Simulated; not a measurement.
**FeB4: a trial structure relaxed**

Aim: relax FeB4 from this start, structure reported for this formula (Pnnm, No. 58), and see where it ends.

Method: DFT PBE, scalar-relativistic, plane waves, PAW.

**1. The system as given**

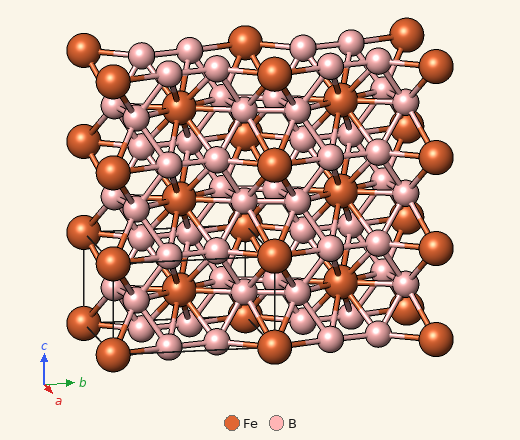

The starting structure, seen slightly off an axis (iron orange, boron pink). 1×2×3 cells are drawn. Atoms on the faces are drawn again on the opposite ones.

As a file:

```cif
data_structure
_symmetry_space_group_name_H-M 'P 1'
_symmetry_Int_Tables_number 1
_cell_length_a 4.5786
_cell_length_b 5.2981
_cell_length_c 2.9991
_cell_angle_alpha 90.000
_cell_angle_beta 90.000
_cell_angle_gamma 90.000
_cell_volume 72.75
loop_
_atom_site_label
_atom_site_type_symbol
_atom_site_fract_x
_atom_site_fract_y
_atom_site_fract_z
_atom_site_occupancy
Fe1 Fe 0.00000 0.00000 0.00000 1
Fe2 Fe 0.50000 0.50000 0.50000 1
B1 B 0.24870 0.31230 0.00000 1
B2 B 0.75130 0.68770 0.00000 1
B3 B 0.74870 0.18770 0.50000 1
B4 B 0.25130 0.81230 0.50000 1
B5 B 0.34110 0.12630 0.50000 1
B6 B 0.65890 0.87370 0.50000 1
B7 B 0.84110 0.37370 0.00000 1
B8 B 0.15890 0.62630 0.00000 1
```

**2. A first look at the start**

input.yaml

```yaml
crystal:
  lattice:
    - [4.5786, 0.0, 0.0]
    - [0.0, 5.2981, 0.0]
    - [0.0, 0.0, 2.9991]
  atoms:
    - { symbol: Fe, position: [0.0, 0.0, 0.0], spin: 4.0 }
    - { symbol: Fe, position: [0.5, 0.5, 0.5], spin: 4.0 }
    - { symbol: B, position: [0.2487, 0.3123, 0.0] }
    - { symbol: B, position: [0.7513, 0.6877, 0.0] }
    - { symbol: B, position: [0.7487, 0.1877, 0.5] }
    - { symbol: B, position: [0.2513, 0.8123, 0.5] }
    - { symbol: B, position: [0.3411, 0.1263, 0.5] }
    - { symbol: B, position: [0.6589, 0.8737, 0.5] }
    - { symbol: B, position: [0.8411, 0.3737, 0.0] }
    - { symbol: B, position: [0.1589, 0.6263, 0.0] }
basis:
  ecutwfc: 420
kpoints:
  mp_grid: { grid: [4, 4, 6] }
hamiltonian:
  xc: pbe
scf:
  occupations: { method: gaussian, width: 0.1 }
  lower_state_search: "off"
output:
  forces: true
  stress: true
  eigenvalues: true
  populations: true
magnetization:
  spin_polarized: true
```

Run with:

```bash
dft run input.yaml --threads 1 --pin off --max-ram 2560MiB --backend cpu --events-out ev --progress --plain --runs-dir out
```

Standard output:

```text
Warning: RAYON_NUM_THREADS=1 ignored (pool sized by the plan → 1); use --threads N
Engine: dft, aarch64-unknown-linux-gnu
Pseudopotentials: kind: paw
Pseudopotential: Fe, paw, valence charge 16, recommended cutoff 420 eV (normal), Fe.paw
Pseudopotential: B, paw, valence charge 3, recommended cutoff 420 eV (normal), B.paw
Functional definition: PBE
  parameter kappa = 0.804
  parameter beta = 0.06672455060314922
  exchange = pbe_x(kappa = kappa, mu = beta*pi^2/3)
  correlation = pbe_c(beta = beta)
Crystal: 10 atoms, lattice volume = 72.752 Å³
Basis set: ecut = 420 eV, 1421 PW (Γ), exchange–correlation on 64×72×48 points (8 copies of the dense FFT grid, shifted against one another)
Bands: 42, of which v1, the nominal top of the filled ones, is band 28 counted from 1 (27 counted from 0)
Symmetry: 8 space group operations
Space group: Pnnm (ITA 58), of the structure as read, at distance tolerance 4.2e-5 Å
Magnetic group: BNS 58.393 (UNI 491), of the structure as read, at distance tolerance 4.2e-5 Å
k-points: 36 of 96
Non-local potential: Fe, projectors of the file, l = 0: 3, l = 1: 2, l = 2: 3, l = 3: 1
Non-local potential: B, projectors of the file, l = 0: 2, l = 1: 2, l = 2: 1
PAW form: soft (Blöchl's): semilocal exchange-correlation on the pseudo side does not see the compensation charge
PAW one-centre angular grid: Fe, 590 points (default); XC on 64 Gauss nodes
PAW one-centre angular grid: B, 110 points (default); XC on 64 Gauss nodes
Initial density: superposition of atomic densities (chi_scale 0.1, normalization cell)
Starting moments: Σ|m| = 8 μB on 2 of 10 sites
Initial wavefunctions: pseudopotential atomic-orbital guess
Functional: x = pbe(κ = 0.804, μ = 0.2195149727645171), c = pbe(β = 0.06672455060314922)
SCF iter   1: F=—  HF=-10209.664116 eV  |F-HF|=—  |Δ(HF+E_count)|=         —  Δρ=1.56e-1 (↑1.56e-1 ↓6.09e-2)  dr2=1.20e1  dr2_m=6.35e0  M=4.013 μB ∫|m|=4.892 μB  β_m=0.30  ethr=3.10e-3  ⟨swp⟩=5.9  Hψ=11705  notcnv=0  defer=35
preconditioner: auto → Kerker (q_TF=auto, 2.612 Å⁻¹)  [metal: Δε(μ)=0.017 eV  Ē_g=10.892 eV  σ=0.100 eV  W_gap=0.09  n_scr=20 (ndim 8)  ℏωp=27.5 eV  f_vac=0.000  D(μ)=2.63/eV (n_scr^D=20)]
spin=Collinear: Kerker preconditioning applied to the charge; magnetization (m = ρ↑ − ρ↓) channel mixes plain (no charge-response kernel on spin).
SCF iter   2: F=—  HF=-10208.252849 eV  |F-HF|=—  |Δ(HF+E_count)|=    1.41e0  Δρ=1.15e-1 (↑9.26e-2 ↓1.15e-1)  dr2=2.04e0  dr2_m=6.77e0  M=3.813 μB ∫|m|=4.688 μB  β_m=0.30  ethr=3.10e-3  ⟨swp⟩=3.4  Hψ=6256  notcnv=0  defer=496
Mixer restart at iter 2: flushing history
spin-set hold released at iteration 2 (the charge has settled, or the pull on large starting moments outlasts its swing): the magnetisation degrees of freedom join the quasi-Newton model from the next iteration; the mixer history was flushed
SCF iter   3: F=—  HF=-10208.531083 eV  |F-HF|=—  |Δ(HF+E_count)|=   2.78e-1  Δρ=8.98e-2 (↑8.98e-2 ↓8.08e-2)  dr2=1.22e0  dr2_m=4.58e0  M=3.581 μB ∫|m|=4.356 μB  β_m=0.65  ethr=3.10e-3  ⟨swp⟩=2.1  Hψ=4135  notcnv=0  defer=507
SCF iter   4: F=—  HF=-10212.992690 eV  |F-HF|=—  |Δ(HF+E_count)|=    4.46e0  Δρ=1.83e-1 (↑4.90e-2 ↓1.83e-1)  dr2=3.42e1  dr2_m=3.35e0  M=1.074 μB ∫|m|=1.803 μB  β_m=0.17  ethr=2.17e-3  ⟨swp⟩=3.5  Hψ=6098  notcnv=0  defer=517  recentre
SCF iter   5: F=—  HF=-10209.195851 eV  |F-HF|=—  |Δ(HF+E_count)|=    3.80e0  Δρ=5.81e-2 (↑5.81e-2 ↓5.08e-2)  dr2=3.99e-1  dr2_m=1.89e0  M=2.756 μB ∫|m|=3.400 μB  β_m=0.42  ethr=2.17e-3  ⟨swp⟩=3.0  Hψ=6378  notcnv=0  defer=543
SCF iter   6: F=—  HF=-10209.934149 eV  |F-HF|=—  |Δ(HF+E_count)|=   7.38e-1  Δρ=3.82e-2 (↑1.78e-2 ↓3.82e-2)  dr2=4.62e-1  dr2_m=4.36e-1  M=0.718 μB ∫|m|=1.090 μB  β_m=0.35  ethr=7.13e-4  ⟨swp⟩=2.2  Hψ=5530  notcnv=0  defer=545
SCF iter   7: F=—  HF=-10209.982525 eV  |F-HF|=—  |Δ(HF+E_count)|=   4.84e-2  Δρ=2.07e-2 (↑1.12e-2 ↓2.07e-2)  dr2=1.59e-1  dr2_m=1.22e-1  M=0.536 μB ∫|m|=0.755 μB  β_m=0.68  ethr=7.13e-4  ⟨swp⟩=2.0  Hψ=3103  notcnv=0  defer=545
SCF iter   8: F=—  HF=-10209.993079 eV  |F-HF|=—  |Δ(HF+E_count)|=   1.06e-2  Δρ=1.63e-2 (↑1.41e-2 ↓1.63e-2)  dr2=4.10e-2  dr2_m=1.28e-1  M=0.550 μB ∫|m|=0.741 μB  β_m=0.82  ethr=2.83e-4  ⟨swp⟩=2.1  Hψ=3583  notcnv=0  defer=546
SCF iter   9: F=—  HF=-10210.031151 eV  |F-HF|=—  |Δ(HF+E_count)|=   3.81e-2  Δρ=2.25e-3 (↑2.25e-3 ↓1.43e-3)  dr2=1.69e-3  dr2_m=1.96e-3  M=0.301 μB ∫|m|=0.354 μB  β_m=0.91  ethr=7.32e-5  ⟨swp⟩=2.0  Hψ=4550  notcnv=0  defer=546
SCF iter  10: F=—  HF=-10210.033844 eV  |F-HF|=—  |Δ(HF+E_count)|=   2.69e-3  Δρ=1.88e-3 (↑9.81e-4 ↓1.88e-3)  dr2=3.26e-3  dr2_m=5.68e-4  M=0.229 μB ∫|m|=0.264 μB  β_m=0.96  ethr=3.02e-6  ⟨swp⟩=2.2  Hψ=5365  notcnv=0  defer=566
SCF iter  11: F=—  HF=-10210.034825 eV  |F-HF|=—  |Δ(HF+E_count)|=   9.82e-4  Δρ=9.82e-4 (↑9.82e-4 ↓6.56e-4)  dr2=7.80e-4  dr2_m=2.35e-4  M=0.160 μB ∫|m|=0.182 μB  β_m=0.96  ethr=3.02e-6  ⟨swp⟩=2.2  Hψ=4144  notcnv=0  defer=566
SCF iter  12: F=—  HF=-10210.035421 eV  |F-HF|=—  |Δ(HF+E_count)|=   5.96e-4  Δρ=1.16e-3 (↑8.93e-4 ↓1.16e-3)  dr2=2.49e-3  dr2_m=9.85e-5  M=0.096 μB ∫|m|=0.109 μB  β_m=0.98  ethr=1.39e-6  ⟨swp⟩=2.6  Hψ=4462  notcnv=0  defer=564
SCF iter  13: F=—  HF=-10210.035391 eV  |F-HF|=—  |Δ(HF+E_count)|=   3.01e-5  Δρ=7.67e-4 (↑1.24e-4 ↓7.67e-4)  dr2=3.25e-4  dr2_m=1.02e-4  M=0.031 μB ∫|m|=0.037 μB  β_m=0.99  ethr=1.39e-6  ⟨swp⟩=2.7  Hψ=4332  notcnv=0  defer=564
SCF iter  14: F=—  HF=-10210.035382 eV  |F-HF|=—  |Δ(HF+E_count)|=   8.90e-6  Δρ=2.60e-4 (↑2.60e-4 ↓1.27e-4)  dr2=1.92e-5  dr2_m=2.28e-5  M=-0.043 μB ∫|m|=0.049 μB  β_m=0.99  ethr=5.80e-7  ⟨swp⟩=2.0  Hψ=4444  notcnv=0  defer=564
SCF iter  15: F=—  HF=-10210.035421 eV  |F-HF|=—  |Δ(HF+E_count)|=   3.87e-5  Δρ=9.00e-5 (↑9.00e-5 ↓4.44e-5)  dr2=6.45e-6  dr2_m=1.84e-6  M=-0.013 μB ∫|m|=0.015 μB  β_m=1.00  ethr=3.42e-8  ⟨swp⟩=2.1  Hψ=4602  notcnv=0  defer=564
iter 16 did not close the SCF: its close was put off for a magnetic moment that had not settled (scf_convergence_deferred on its scf_iter line)
SCF iter  16: F=-10210.035425 eV  HF=-10210.035425 eV  |F-HF|=2.98e-9  |Δ(HF+E_count)|=   3.81e-6  Δρ=1.00e-5 (↑5.80e-6 ↓1.00e-5)  dr2=2.77e-8  dr2_m=2.61e-8  M=0.000 μB ∫|m|=0.000 μB  β_m=1.00  ethr=1.79e-10  ⟨swp⟩=10.0  Hψ=17243  notcnv=0
iter 17 did not close the SCF: its close was put off for a magnetic moment that had not settled (scf_convergence_deferred on its scf_iter line)
SCF iter  17: F=-10210.035425 eV  HF=-10210.035425 eV  |F-HF|=1.98e-9  |Δ(HF+E_count)|=   1.58e-8  Δρ=2.98e-6 (↑2.98e-6 ↓2.03e-6)  dr2=2.76e-9  dr2_m=1.92e-9  M=0.000 μB ∫|m|=0.000 μB  β_m=0.95  ethr=4.95e-11  ⟨swp⟩=1.5  Hψ=7932  notcnv=0
iter 18 did not close the SCF: its close was put off for a magnetic moment that had not settled (scf_convergence_deferred on its scf_iter line)
SCF iter  18: F=-10210.035425 eV  HF=-10210.035425 eV  |F-HF|=1.20e-10  |Δ(HF+E_count)|=   2.53e-9  Δρ=9.31e-7 (↑9.31e-7 ↓4.82e-7)  dr2=2.92e-10  dr2_m=2.46e-10  M=0.000 μB ∫|m|=0.000 μB  β_m=0.97  ethr=4.93e-12  ⟨swp⟩=1.0  Hψ=7847  notcnv=0
SCF iter  19: F=-10210.035425 eV  HF=-10210.035425 eV  |F-HF|=1.64e-11  |Δ(HF+E_count)|=  9.28e-11  Δρ=2.93e-7 (↑2.93e-7 ↓2.12e-7)  dr2=4.93e-11  dr2_m=2.65e-11  M=-0.000 μB ∫|m|=0.000 μB  ethr=1.00e-12  ⟨swp⟩=1.0  Hψ=7478  notcnv=0
WARN: the starting moments were not kept: the SCF closed with an absolute magnetisation of 6.3e-5 μB, where they sum to 8 μB in size (2 sites). That is at most 0.1 of that sum. Measured as dr2_m measures the in/out step, that magnetisation stands 1.7e-9 eV from none, at or under the dr2_threshold of 1.0e-7 eV: it is no larger than a step whose dr2_m would equal this threshold. The system may hold no moment; this SCF shows only that its start led to no more than that. To try another start: raise the starting moments (crystal.atoms[].spin, magnetization.per_species, magnetization.initial_magnetization, or on a non-collinear deck that types none of these the spinor_matrix: blocks that start its atoms; where the total moment is fixed, keep their sum and leave initial_magnetization as it is; typed ones take the place of any that the run laid by itself, positive ones on a crystal's lanthanoids without a Hubbard term where scf.initial_density.shell_occupations: [] is typed) or, if the notice of its spin-set hold's release reads "site moments contracting" or "site moments show no strong build", lengthen the hold (scf.mixing.spin_hold: { on: { confirm: 4 } }). Each may lead to a state that holds a moment. A second SCF, from the converged charge density, with the starting moments and any scf.initial_density.shell_occupations laid on it anew, would have followed, and was not run: the deck does not ask for one (magnetization.retry_lost_moments is false, the default). To let it run, set magnetization.retry_lost_moments: true and run the deck again, where that key's refused combinations let it; where memory then withholds it, that run's warning says so.
SCF 1 converged in 19 iterations: F = -10210.035425 eV  dr2 = 4.93e-11
SCF converged after 19 iterations
Magnetization: -0.0001 μB (28.0000 up, 28.0000 down)
Absolute magnetization: 0.0001 μB (∫|ρ↑−ρ↓|, with the PAW one-centre terms)
Spin contamination: 0.0000 ħ² per cell (⟨S²⟩ above its minimum at these occupations)
Per-site moments (μB) at R_I (Å): [(-1.9174840925714452e-5, 0.8285319713714694), (-1.917484092585151e-5, 0.8285319713714694), (-2.2213966387737327e-6, 0.7068843658347019), (-2.2213966387106135e-6, 0.7068843658347022), (-2.2213966387089766e-6, 0.706884365834702), (-2.22139663869822e-6, 0.7068843658347018), (4.2942727812587823e-7, 0.7068843658347018), (4.294272780685994e-7, 0.706884365834702), (4.294272780923058e-7, 0.7068843658347022), (4.2942727812101584e-7, 0.7068843658347019)]
Free energy (F): -10210.035425 eV
Harris-Foulkes:  -10210.035425 eV  (|F-HF|=1.64e-11)
Internal energy: -10210.014854 eV  (E = F + TS)
E sigma→0 (E₀):  -10210.025139 eV
Entropy (-TS):   -0.020571 eV (-2.057 meV/atom)
Fermi energy:    14.449070 eV
--- Per-component energies (eV) ---
  E_band       = -422.515175
  E_kinetic    = 1107.806573
  E_local      = -5849.071914  (includes V_loc(G=0)·N_el)
  E_nonlocal   = 511.898604
  E_hartree    = 2515.294559
  E_xc         = -499.632532
  E_vxc        = -618.170027  (∫ρ·V_xc dr)
  E_paw        = -3353.139640  (= ΣΔE_a)
  E_vpaw       = -605.568655  (= ΣTr[D̂ρ^β])
  E_aug_tail   = 0.001715  (compensation charges beyond the density's cutoff)
  E_ewald      = -4643.172219
  E_smearing   = -0.020571  (= −TS)
  E_closure    = 0.000000  (closes the sum)
  Σ components = -10210.035425   (vs F -10210.035425, Δ=0.00e0)
--- Forces (eV/Å), atoms counted from 1 ---
  atom   1  Fe     0.00000000     0.00000000     0.00000000
  atom   2  Fe     0.00000000     0.00000000     0.00000000
  atom   3  B     -0.00732465     0.01592717     0.00000000
  atom   4  B      0.00732465    -0.01592717    -0.00000000
  atom   5  B     -0.00732465    -0.01592717     0.00000000
  atom   6  B      0.00732465     0.01592717    -0.00000000
  atom   7  B     -0.02863576     0.02463213     0.00000000
  atom   8  B      0.02863576    -0.02463213    -0.00000000
  atom   9  B     -0.02863576    -0.02463213    -0.00000000
  atom  10  B      0.02863576     0.02463213     0.00000000
  max |Σ_I F_I| component: 3.47e-18 eV/Å
--- Stress (GPa, compression-positive) ---
       -5.654926      -0.000000       0.000000
       -0.000000      -4.324304       0.000000
        0.000000       0.000000      -1.808340
  P = ⅓ Tr σ = -3.9292 GPa (-39.292 kbar)
--- Band table (eV; the first three rows and the last of 72) ---
  k-point 0 ↑: bands = ["-73.2526", "-73.2524", "-39.6233", "-39.6195", "-39.3837", "-39.3813", "-39.0551", "-39.0536", "-1.1225", "2.5811", "3.0260", "4.5337", "5.4410", "6.3304", "7.8983", "8.4343", "8.9665", "9.4222", "10.2088", "10.3821", "10.3883", "11.1467", "11.3309", "12.2204", "12.3996", "12.6171", "13.2441", "14.6594", "15.4759", "15.6160", "16.7106", "17.1296", "17.6876", "17.7357", "17.7512", "19.8650", "20.0475", "20.7086", "21.2811", "22.0551", "23.2772", "23.5217"]
  k-point 1 ↑: bands = ["-73.2519", "-73.2518", "-39.6221", "-39.6189", "-39.3825", "-39.3804", "-39.0653", "-39.0641", "-0.7468", "2.8498", "3.3287", "4.7375", "5.8802", "6.5668", "7.6885", "8.1568", "8.6404", "9.0901", "9.3036", "9.5131", "10.2878", "10.9259", "11.7305", "12.0075", "12.0758", "12.3105", "13.4007", "14.8872", "14.9201", "15.5524", "16.0786", "16.0969", "16.3454", "17.6106", "18.7772", "20.9540", "21.6530", "21.6603", "22.1856", "22.3701", "23.1495", "23.5365"]
  k-point 2 ↑: bands = ["-73.2506", "-73.2505", "-39.6196", "-39.6177", "-39.3799", "-39.3787", "-39.0858", "-39.0851", "0.3447", "3.2281", "4.2255", "5.3129", "5.9352", "7.0815", "7.0946", "7.3849", "7.6284", "8.1040", "9.2049", "9.2058", "9.8560", "10.0088", "10.9993", "11.5849", "11.9459", "12.4074", "13.6020", "14.5442", "14.5683", "14.9228", "15.1553", "15.3359", "16.6259", "16.9989", "18.6299", "20.9460", "21.6313", "21.6929", "23.2436", "23.3269", "24.1737", "24.2086"]
  k-point 35 ↓: bands = ["-73.2499", "-73.2499", "-39.6177", "-39.6177", "-39.3783", "-39.3783", "-39.0958", "-39.0958", "2.9130", "2.9130", "4.7726", "4.7726", "5.1832", "5.1832", "5.2876", "5.2876", "9.2604", "9.2604", "9.9020", "9.9020", "10.6257", "10.6257", "10.9738", "10.9738", "12.1281", "12.1281", "13.7390", "13.7390", "14.0379", "14.0379", "17.0414", "17.0414", "17.5487", "17.5487", "19.4721", "19.4721", "19.7669", "19.7669", "20.6824", "20.6824", "21.1147", "21.1147"]
--- Löwdin populations: 10 sites ---
  site symbol       q [e]    m [muB]
     0     Fe     15.3464    -0.0000
     1     Fe     15.3464    -0.0000
     2      B      3.1575    -0.0000
     3      B      3.1575    -0.0000
     4      B      3.1575    -0.0000
     5      B      3.1575    -0.0000
     6      B      3.1172     0.0000
     7      B      3.1172     0.0000
     8      B      3.1172     0.0000
     9      B      3.1172     0.0000
  spilling = 0.003719 (of n_electrons = 56.000000)
```

Wall time 36 s (1 thread of Arm Neoverse V1, shared host); peak memory 0.43 GiB.

Site by site:

```
atom  Löwdin electrons
 Fe1             15.35
 Fe2             15.35
  B3              3.16
  B4              3.16
  B5              3.16
  B6              3.16
  B7              3.12
  B8              3.12
  B9              3.12
 B10              3.12
```

The Löwdin counts miss 0.21 of the 56 electrons, which the atomic orbitals do not span, so they are no charges.

From the probe: pressure -3.9 GPa, largest force 0.04 eV/Å, gap on this mesh none (metal). By this gap the next run takes a mesh of 8×8×12.

(Continued in part 2 of 2.)
